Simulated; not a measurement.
**1-ethyl-3-methylimidazolium mesylate (C₇H₁₄N₂O₃S): single points with varied inputs**

How do the results and run time of 1-ethyl-3-methylimidazolium mesylate (C₇H₁₄N₂O₃S) respond when the settings are drawn wide?

The runs use an electronic-structure code, Gaussian basis; the settings change from run to run.

4 further runs of the same task are left out: 4 that didn't finish.

**1. The relaxed structure**

An earlier PBE-D4/def2-SVP relaxation fixed the geometry.

SMILES `CCn1cc[n+](C)c1.CS(=O)(=O)[O-]`, 27 atoms, charge 0, spin multiplicity 1.

Atoms are counted from 1 here; the program's logs count them from 0.

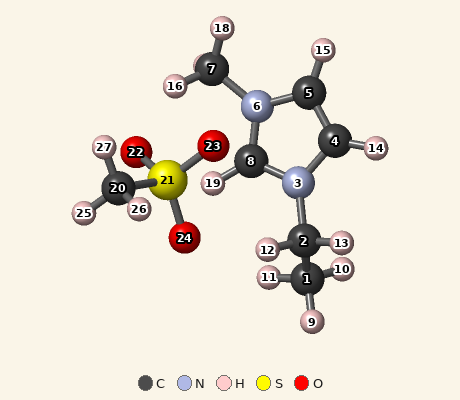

The structure; carbon dark grey, nitrogen light blue, hydrogen pink, sulfur yellow, oxygen red; atoms are numbered from 1 in the order of the file.

**2. BLYP/def2-SVP**

This run has atoms shaken by 0.03 Å, density fitting with def2-universal-jkfit, D3(BJ) with three-body dispersion.

in.yaml reads:

```yaml
crystal:
  periodic: [false, false, false]
  atoms:
    - {symbol: C, position_ang: [2.855617, 1.584365, 0.583127]}
    - {symbol: C, position_ang: [2.159942, 0.261062, 0.709069]}
    - {symbol: N, position_ang: [0.831388, 0.293635, 1.249579]}
    - {symbol: C, position_ang: [0.310934, -0.128292, 2.426816]}
    - {symbol: C, position_ang: [-1.047716, -0.035894, 2.452204]}
    - {symbol: N, position_ang: [-1.344879, 0.618813, 1.228219]}
    - {symbol: C, position_ang: [-2.761166, 0.895858, 0.684145]}
    - {symbol: C, position_ang: [-0.254453, 0.811557, 0.509825]}
    - {symbol: H, position_ang: [3.888600, 1.366380, 0.235867]}
    - {symbol: H, position_ang: [2.957710, 2.033948, 1.561404]}
    - {symbol: H, position_ang: [2.367710, 2.156935, -0.123522]}
    - {symbol: H, position_ang: [2.077652, -0.307678, -0.312675]}
    - {symbol: H, position_ang: [2.761602, -0.475191, 1.440083]}
    - {symbol: H, position_ang: [1.019383, -0.671320, 3.203330]}
    - {symbol: H, position_ang: [-1.788237, -0.283279, 3.186764]}
    - {symbol: H, position_ang: [-2.679434, 0.528805, -0.331334]}
    - {symbol: H, position_ang: [-2.962984, 1.860332, 0.792262]}
    - {symbol: H, position_ang: [-3.431237, 0.201044, 1.259593]}
    - {symbol: H, position_ang: [-0.153159, 1.168540, -0.463765]}
    - {symbol: C, position_ang: [-0.696641, -2.105348, -3.260818]}
    - {symbol: S, position_ang: [-0.440800, -0.889860, -1.900619]}
    - {symbol: O, position_ang: [-1.566482, 0.040547, -2.085497]}
    - {symbol: O, position_ang: [-0.627822, -1.770488, -0.612552]}
    - {symbol: O, position_ang: [0.947047, -0.336805, -2.002158]}
    - {symbol: H, position_ang: [-0.562811, -1.433018, -4.198986]}
    - {symbol: H, position_ang: [0.093354, -2.804903, -3.145196]}
    - {symbol: H, position_ang: [-1.676378, -2.495410, -3.208379]}
basis:
  gaussian: {orbitals: def2-SVP, fitting: {mean_field: def2-universal-jkfit}}
hamiltonian: {xc: {name: BLYP}, dispersion: d3bjatm}
```

Started as:

```bash
> dft run in.yaml --threads 4 --pin off --events-out ev --progress --plain --max-ram 6963MiB
```

What it wrote:

```text
Functional definition: BLYP
  name "BLYP"
  cite "Becke, Phys. Rev. A 38, 3098 (1988) doi:10.1103/PhysRevA.38.3098"
  cite "Lee, Yang & Parr, Phys. Rev. B 37, 785 (1988) doi:10.1103/PhysRevB.37.785"
  parameter beta = 0.0042
  parameter a = 0.04918
  parameter b = 0.132
  parameter c = 0.2533
  parameter d = 0.349
  exchange = b88_x(beta = beta)
  correlation = lyp_c(a = a, b = b, c = c, d = d)
1290 factors; integrals over basis functions are off by at most 2.7e-1 eV
mean field evaluation 1: about -27386.4653 eV, gradient 1.2e2 eV
mean field evaluation 2: about -27281.8667 eV, gradient 2.3e2 eV
mean field evaluation 4: about -27418.0443 eV, gradient 1.6e1 eV
mean field evaluation 8: about -27418.6320 eV, gradient 5.1e-1 eV
mean field evaluation 16: about -27418.6252 eV, gradient 2.0e-3 eV
mean field -27418.62518009 eV, -1007.6158903566 hartree, gradient 4.9e-5 eV, S^2 0.000000; 0 other end points of the search recorded, 0 dependent functions left out
reference -27418.62565529 eV, -1007.6159078201 hartree; 55, 55 occupied and 201, 201 virtual orbitals, 1290 factors
Total energy: -27420.31382306 eV, -1007.6779468414 hartree
```

Wall time 5 s (4 threads of Arm Neoverse V1, shared host).

**3. B3LYP5/def2-SVP**

Set apart from the defaults: charge -1, multiplicity 2, atoms shaken by 0.08 Å, a point charge of 1.00 e beside it, relativity set to none.

in.yaml reads:

```yaml
crystal:
  periodic: [false, false, false]
  atoms:
    - {symbol: C, position_ang: [2.827930, 1.606183, 0.581946]}
    - {symbol: C, position_ang: [2.257294, 0.156101, 0.757022]}
    - {symbol: N, position_ang: [0.680540, 0.357050, 1.259707]}
    - {symbol: C, position_ang: [0.151486, -0.221868, 2.398332]}
    - {symbol: C, position_ang: [-1.016175, 0.040603, 2.364083]}
    - {symbol: N, position_ang: [-1.402255, 0.610769, 1.174533]}
    - {symbol: C, position_ang: [-2.750243, 0.832672, 0.694530]}
    - {symbol: C, position_ang: [-0.372906, 0.675557, 0.600422]}
    - {symbol: H, position_ang: [3.836962, 1.359157, 0.153873]}
    - {symbol: H, position_ang: [2.913292, 1.992828, 1.706784]}
    - {symbol: H, position_ang: [2.220892, 2.197003, -0.060884]}
    - {symbol: H, position_ang: [1.908873, -0.170486, -0.264731]}
    - {symbol: H, position_ang: [2.686713, -0.520375, 1.463101]}
    - {symbol: H, position_ang: [1.038439, -0.668843, 3.026423]}
    - {symbol: H, position_ang: [-1.707540, -0.170119, 3.260808]}
    - {symbol: H, position_ang: [-2.619282, 0.408038, -0.457216]}
    - {symbol: H, position_ang: [-3.042524, 1.768260, 0.942804]}
    - {symbol: H, position_ang: [-3.445790, 0.130607, 1.235541]}
    - {symbol: H, position_ang: [-0.171500, 0.996644, -0.483257]}
    - {symbol: C, position_ang: [-0.749352, -2.148604, -3.296769]}
    - {symbol: S, position_ang: [-0.521230, -1.005971, -1.820109]}
    - {symbol: O, position_ang: [-1.697804, -0.010997, -2.035285]}
    - {symbol: O, position_ang: [-0.549427, -1.874640, -0.612660]}
    - {symbol: O, position_ang: [0.716820, -0.335288, -1.990234]}
    - {symbol: H, position_ang: [-0.504265, -1.567420, -4.070762]}
    - {symbol: H, position_ang: [0.061452, -2.984410, -3.180516]}
    - {symbol: H, position_ang: [-1.514420, -2.607606, -3.115733]}
basis:
  gaussian: {orbitals: def2-SVP, point_charges: [{charge: 1.00, position_ang: [7.673, 0.947, -0.747]}]}
total_charge: -1
magnetization: {spin_polarized: true, initial_magnetization: 1}
hamiltonian: {xc: {name: B3LYP5}, pseudopotentials: {relativity: none}}
scf: {omitted_lower_state_checks: [starts]}
output: {forces: true}
```

Launched as before.

What it wrote, cut to the lines that bear on the results:

```text
Functional definition: B3LYP5
  name "B3LYP5"
  cite "Stephens, Devlin, Chabalowski & Frisch, J. Phys. Chem. 98, 11623 (1994) doi:10.1021/j100096a001"
  cite "Becke, Phys. Rev. A 38, 3098 (1988) doi:10.1103/PhysRevA.38.3098"
  cite "Lee, Yang & Parr, Phys. Rev. B 37, 785 (1988) doi:10.1103/PhysRevB.37.785"
  cite "Vosko, Wilk & Nusair, Can. J. Phys. 58, 1200 (1980) doi:10.1139/p80-159"
[...]
2566 factors; integrals over basis functions are off by at most 1.2e-3 eV
[...]
mean field -27409.47090345 eV, -1007.2794768950 hartree, gradient 6.2e-7 eV, S^2 0.751124; 0 other end points of the search recorded, 0 dependent functions left out
[...]
reference -27409.47128534 eV, -1007.2794909293 hartree; 56, 55 occupied and 200, 201 virtual orbitals, 2566 factors
Total energy: -27409.47128534 eV, -1007.2794909293 hartree
[...]
Atom 18 at    -0.171500     0.996644    -0.483257 Å, force    -0.923551    -0.083329     1.544302 eV/Å
Atom 19 at    -0.749352    -2.148604    -3.296769 Å, force    10.827701     1.640035     3.404087 eV/Å
Atom 20 at    -0.521230    -1.005971    -1.820109 Å, force    -4.985040    -1.712773    -0.972775 eV/Å
Atom 21 at    -1.697804    -0.010997    -2.035285 Å, force     1.054662    -1.554147     0.705896 eV/Å
Atom 22 at    -0.549427    -1.874640    -0.612660 Å, force    -0.671976     0.132810    -0.071512 eV/Å
Atom 23 at     0.716820    -0.335288    -1.990234 Å, force     4.377782     2.126221    -0.985078 eV/Å
Atom 24 at    -0.504265    -1.567420    -4.070762 Å, force     0.118990     2.241162    -3.779523 eV/Å
Atom 25 at     0.061452    -2.984410    -3.180516 Å, force    -0.867069     1.465688    -0.203891 eV/Å
Atom 26 at    -1.514420    -2.607606    -3.115733 Å, force    -9.989836    -4.869127     1.179824 eV/Å
Dipole moment:    -2.020318    -0.213106     0.023213 e Å
Checks for a lower state left out: starts
```

It took 64 s on 4 threads of Arm Neoverse V1, shared host; peak memory 1.7 GiB.

Largest force 16.247 eV/Å, ⟨S²⟩ 0.751.

**4. SPW92/def2-TZVP**

Options: a grid of angular degree 23, relativity set to scalar.

in.yaml reads:

```yaml
crystal:
  periodic: [false, false, false]
  atoms:
    - {symbol: C, position_ang: [2.871556, 1.551472, 0.601836]}
    - {symbol: C, position_ang: [2.162689, 0.207287, 0.710291]}
    - {symbol: N, position_ang: [0.799506, 0.325929, 1.251838]}
    - {symbol: C, position_ang: [0.325314, -0.202701, 2.436685]}
    - {symbol: C, position_ang: [-1.039547, -0.030977, 2.438341]}
    - {symbol: N, position_ang: [-1.368942, 0.603856, 1.255844]}
    - {symbol: C, position_ang: [-2.708998, 0.828656, 0.717946]}
    - {symbol: C, position_ang: [-0.243761, 0.792614, 0.543226]}
    - {symbol: H, position_ang: [3.892824, 1.396872, 0.201641]}
    - {symbol: H, position_ang: [2.956563, 2.062411, 1.583155]}
    - {symbol: H, position_ang: [2.341574, 2.222749, -0.103684]}
    - {symbol: H, position_ang: [2.034569, -0.263802, -0.292701]}
    - {symbol: H, position_ang: [2.704723, -0.489016, 1.379524]}
    - {symbol: H, position_ang: [0.989082, -0.667087, 3.171140]}
    - {symbol: H, position_ang: [-1.795940, -0.314661, 3.175249]}
    - {symbol: H, position_ang: [-2.679919, 0.519420, -0.352880]}
    - {symbol: H, position_ang: [-2.992011, 1.895681, 0.810249]}
    - {symbol: H, position_ang: [-3.424559, 0.205766, 1.283718]}
    - {symbol: H, position_ang: [-0.203438, 1.169689, -0.486834]}
    - {symbol: C, position_ang: [-0.675495, -2.063629, -3.253707]}
    - {symbol: S, position_ang: [-0.485553, -0.929399, -1.856378]}
    - {symbol: O, position_ang: [-1.574023, 0.110243, -2.034678]}
    - {symbol: O, position_ang: [-0.647995, -1.758693, -0.612819]}
    - {symbol: O, position_ang: [0.896849, -0.332082, -2.009702]}
    - {symbol: H, position_ang: [-0.562403, -1.483245, -4.187607]}
    - {symbol: H, position_ang: [0.109002, -2.839018, -3.176088]}
    - {symbol: H, position_ang: [-1.681658, -2.518316, -3.193605]}
basis:
  gaussian: {orbitals: def2-TZVP, final_grid: {core_spheres: 8, valence_spheres: 7, degree: 23}}
hamiltonian: {xc: {name: SPW92}, pseudopotentials: {relativity: scalar}}
scf: {omitted_lower_state_checks: [starts]}
output: {forces: true}
```

The command is unchanged.

What it wrote, cut to the lines that bear on the results:

```text
Functional definition: SPW92
  name "SPW92"
  cite "Dirac, Proc. Camb. Phil. Soc. 26, 376 (1930) doi:10.1017/S0305004100016108"
  cite "Slater, Phys. Rev. 81, 385 (1951) doi:10.1103/PhysRev.81.385"
  cite "Perdew & Wang, Phys. Rev. B 45, 13244 (1992) doi:10.1103/PhysRevB.45.13244"
[...]
2900 factors; their error is unknown
[...]
mean field -27311.41558291 eV, -1003.6760103295 hartree, gradient 3.1e-5 eV, S^2 0.000000; 0 other end points of the search recorded, 0 dependent functions left out
[...]
reference -27311.41563710 eV, -1003.6760123209 hartree; 55, 55 occupied and 438, 438 virtual orbitals, 2900 factors
Total energy: -27311.41563710 eV, -1003.6760123209 hartree
Relativity: scalar
Atom 0 at     2.871556     1.551472     0.601836 Å, force    -0.187393    -0.242018     0.038088 eV/Å
Atom 1 at     2.162689     0.207287     0.710291 Å, force    -0.253619     0.328134     0.186822 eV/Å
[...]
Atom 18 at    -0.203438     1.169689    -0.486834 Å, force     0.001837    -0.049643     0.112231 eV/Å
Atom 19 at    -0.675495    -2.063629    -3.253707 Å, force     0.053906     0.320808     0.431571 eV/Å
Atom 20 at    -0.485553    -0.929399    -1.856378 Å, force     0.061735     0.400600     0.274997 eV/Å
Atom 21 at    -1.574023     0.110243    -2.034678 Å, force     1.485618    -1.393625     0.445581 eV/Å
Atom 22 at    -0.647995    -1.758693    -0.612819 Å, force     0.232691     1.264828    -1.635830 eV/Å
Atom 23 at     0.896849    -0.332082    -2.009702 Å, force    -1.870900    -0.774404     0.397364 eV/Å
Atom 24 at    -0.562403    -1.483245    -4.187607 Å, force    -0.017261    -0.068408     0.229509 eV/Å
Atom 25 at     0.109002    -2.839018    -3.176088 Å, force    -0.149632     0.186482     0.027860 eV/Å
Atom 26 at    -1.681658    -2.518316    -3.193605 Å, force     0.203778     0.124256     0.029556 eV/Å
Dipole moment:     0.099924     0.396287     1.361045 e Å
Checks for a lower state left out: starts
```

Run time: 9 s. Hardware: 4 threads of Arm Neoverse V1, shared host; peak memory 1.4 GiB.

Largest force 2.085 eV/Å, dipole 6.83 D.

**5. revPBE/6-31G***

Options: charge -1, multiplicity 2, coordinates scaled by 0.92, D3(BJ) dispersion.

in.yaml reads:

```yaml
crystal:
  periodic: [false, false, false]
  atoms:
    - {symbol: C, position_ang: [2.641831, 1.427355, 0.553689]}
    - {symbol: C, position_ang: [1.989674, 0.190704, 0.653468]}
    - {symbol: N, position_ang: [0.735545, 0.299855, 1.151691]}
    - {symbol: C, position_ang: [0.299289, -0.186485, 2.241750]}
    - {symbol: C, position_ang: [-0.956383, -0.028499, 2.243274]}
    - {symbol: N, position_ang: [-1.259426, 0.555548, 1.155376]}
    - {symbol: C, position_ang: [-2.492278, 0.762363, 0.660511]}
    - {symbol: C, position_ang: [-0.224260, 0.729205, 0.499768]}
    - {symbol: H, position_ang: [3.581398, 1.285123, 0.185510]}
    - {symbol: H, position_ang: [2.720038, 1.897418, 1.456503]}
    - {symbol: H, position_ang: [2.154248, 2.044929, -0.095389]}
    - {symbol: H, position_ang: [1.871803, -0.242698, -0.269285]}
    - {symbol: H, position_ang: [2.488345, -0.449895, 1.269162]}
    - {symbol: H, position_ang: [0.909955, -0.613720, 2.917449]}
    - {symbol: H, position_ang: [-1.652265, -0.289488, 2.921229]}
    - {symbol: H, position_ang: [-2.465525, 0.477867, -0.324649]}
    - {symbol: H, position_ang: [-2.752650, 1.744026, 0.745429]}
    - {symbol: H, position_ang: [-3.150594, 0.189305, 1.181021]}
    - {symbol: H, position_ang: [-0.187163, 1.076114, -0.447887]}
    - {symbol: C, position_ang: [-0.621456, -1.898539, -2.993411]}
    - {symbol: S, position_ang: [-0.446708, -0.855047, -1.707868]}
    - {symbol: O, position_ang: [-1.448101, 0.101424, -1.871904]}
    - {symbol: O, position_ang: [-0.596155, -1.617997, -0.563793]}
    - {symbol: O, position_ang: [0.825101, -0.305515, -1.848926]}
    - {symbol: H, position_ang: [-0.517411, -1.364585, -3.852599]}
    - {symbol: H, position_ang: [0.100282, -2.611896, -2.922001]}
    - {symbol: H, position_ang: [-1.547125, -2.316851, -2.938117]}
basis:
  gaussian: {orbitals: "6-31G*"}
total_charge: -1
magnetization: {spin_polarized: true, initial_magnetization: 1}
hamiltonian: {xc: {name: revPBE}, dispersion: d3bj}
scf: {omitted_lower_state_checks: [starts]}
output: {forces: true}
```

Same command.

What it wrote, cut to the lines that bear on the results:

```text
Functional definition: revPBE
  name "revPBE"
  cite "Zhang & Yang, Phys. Rev. Lett. 80, 890 (1998) doi:10.1103/PhysRevLett.80.890"
  cite "Perdew, Burke & Ernzerhof, Phys. Rev. Lett. 77, 3865 (1996) doi:10.1103/PhysRevLett.77.3865"
[...]
2752 factors; their error is unknown
[...]
mean field -27424.97662220 eV, -1007.8493015491 hartree, gradient 1.9e-5 eV, S^2 0.752022; 0 other end points of the search recorded, 0 dependent functions left out
[...]
reference -27424.97666911 eV, -1007.8493032728 hartree; 56, 55 occupied and 171, 172 virtual orbitals, 2752 factors
Total energy: -27427.20269303 eV, -1007.9311081432 hartree
Atom 0 at     2.641831     1.427355     0.553689 Å, force     1.090599     1.257983    -0.277373 eV/Å
Atom 1 at     1.989674     0.190704     0.653468 Å, force    -0.227302    -1.374081     0.065138 eV/Å
[...]
Atom 18 at    -0.187163     1.076114    -0.447887 Å, force     0.165027     1.252017    -2.503505 eV/Å
Atom 19 at    -0.621456    -1.898539    -2.993411 Å, force    -0.107335    -0.686338    -0.791506 eV/Å
Atom 20 at    -0.446708    -0.855047    -1.707868 Å, force    -0.245252    -0.706603    -1.411485 eV/Å
Atom 21 at    -1.448101     0.101424    -1.871904 Å, force    -6.478529     5.473985    -2.221316 eV/Å
Atom 22 at    -0.596155    -1.617997    -0.563793 Å, force    -1.137236    -6.013866     7.147764 eV/Å
Atom 23 at     0.825101    -0.305515    -1.848926 Å, force     8.162880     2.989016    -2.021512 eV/Å
Atom 24 at    -0.517411    -1.364585    -3.852599 Å, force     0.322685     1.631714    -3.121002 eV/Å
Atom 25 at     0.100282    -2.611896    -2.922001 Å, force     2.416778    -2.593615     0.031044 eV/Å
Atom 26 at    -1.547125    -2.316851    -2.938117 Å, force    -3.163473    -1.590148    -0.020251 eV/Å
Dipole moment:     0.186744    -0.102259     0.448795 e Å
Checks for a lower state left out: starts
```

Run time: 14 s. Hardware: 4 threads of Arm Neoverse V1, shared host.

Largest force 11.206 eV/Å, ⟨S²⟩ 0.752.

**6. The runs in one table**

| level | charge | multiplicity | geometry | functions | energy (eV) | time |
| --- | --- | --- | --- | --- | --- | --- |
| BLYP/def2-SVP | 0 | 1 | shaken | 256 | -27420.314 | 5 s |
| B3LYP5/def2-SVP | -1 | 2 | shaken, point charge | 256 | -27409.471 | 64 s |
| SPW92/def2-TZVP | 0 | 1 | relaxed | 493 | -27311.416 | 9 s |
| revPBE/6-31G* | -1 | 2 | scaled | 227 | -27427.203 | 14 s |

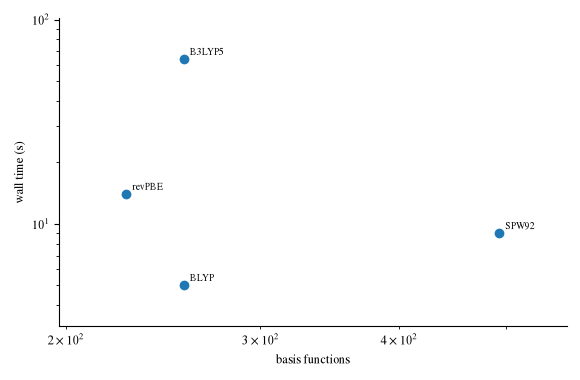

Wall time against the number of basis functions (shared host).

**7. Summary of results**

| quantity | value |
| --- | --- |
| runs | 4 |
| quickest | BLYP/def2-SVP, 5 s |
| slowest | B3LYP5/def2-SVP, 64 s |

What this shows: The runs differ in state or geometry as well as level, so their energies can't be set against each other. Run time spans a factor of 13, from BLYP/def2-SVP to B3LYP5/def2-SVP. The jobs differ in tasks and options as well as level. At the PBE-D4/def2-SVP geometry and in the same state, runs without warnings or point charges leave forces up to 2.09 eV/Å (SPW92/def2-TZVP).
